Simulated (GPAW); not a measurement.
Two runs on WO3 (Pm-3m).

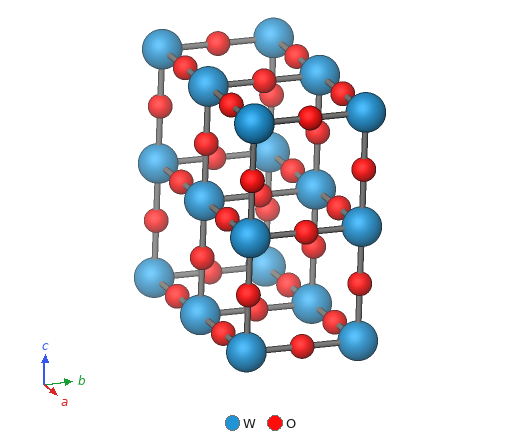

The structure (tungsten blue, oxygen red). 2×1×2 cells are drawn. Some periodic images of atoms are drawn too.

```cif
data_structure
_symmetry_space_group_name_H-M 'P 1'
_symmetry_Int_Tables_number 1
_cell_length_a 3.8062
_cell_length_b 3.8062
_cell_length_c 3.8062
_cell_angle_alpha 90.000
_cell_angle_beta 90.000
_cell_angle_gamma 90.000
_cell_volume 55.14
loop_
_atom_site_label
_atom_site_type_symbol
_atom_site_fract_x
_atom_site_fract_y
_atom_site_fract_z
_atom_site_occupancy
W1 W 0.00000 0.00000 0.00000 1
O2 O 0.00000 0.00000 0.50000 1
O3 O 0.00000 0.50000 0.00000 1
O4 O 0.50000 0.00000 0.00000 1
```

The cell and positions are those that the Materials Project relaxed with its own functionals (PBE, PBE+U or r2SCAN), kept fixed. Spin-orbit coupling is left out unless a run names it.

The first (GPAW, G0W0 on LDA, PAW, 4×4×4 mesh, 164 bands, screening to 120 eV, Godby-Needs plasmon pole) moved the gap on the mesh from 0.49 eV to 1.48 eV.

Q: What gap does the second give (GPAW, G0W0 on LDA, PAW, 4×4×4 mesh, 164 bands, screening to 120 eV, full frequency, Hilbert transform)?

1.44 eV, that is −0.04 eV from the first. These two treatments agree here; that need not hold for other pole counts or grids.

These stock PAW sets were not made for GW; the filled d or f shell of W lies in the frozen core, which bears on start and correction.

In the G0W0 run levels were corrected at 2 k points alone, so a gap called «on the mesh» is the least over those, and an edge elsewhere would be missed.

Wall times in the study that this comes from, which may hold more runs than are used here (GPAW, LDA, WO3, 4 atoms, cutoff 600 eV), all on 4 MPI ranks of Arm Neoverse V2, shared host:

| run | k-mesh | bands | screening cutoff | frequencies | wall time |
| --- | --- | --- | --- | --- | --- |
| SCF | 6×6×6 | – | – | – | 6.8 s |
| states at fixed density | 4×4×4 | 364 | – | – | 22 s |
| G0W0 | 4×4×4 | 164 | 120 eV | plasmon pole | 52 s |
| G0W0 | 4×4×4 | 164 | 120 eV | full frequency | 97 s |

Each time is that of one step. Some steps read the files of earlier runs, which need not all be listed here.

[Paths, hosts, dates, memory and timing lines, banners, echoed tables and standing remarks are left out of the program output.]

[Logs are printed without paths, hosts, clocks, repeated set-up lines and the standing remarks that a program may print on its own settings, such as how far it seeks lower states.]

[Runs of the session that timed out or met a known fault of the program may be left out.]

[Hosts, paths, dates, database ids (printed as entryN), source tags and the programs' standing remarks are cut or masked in the printed files.]
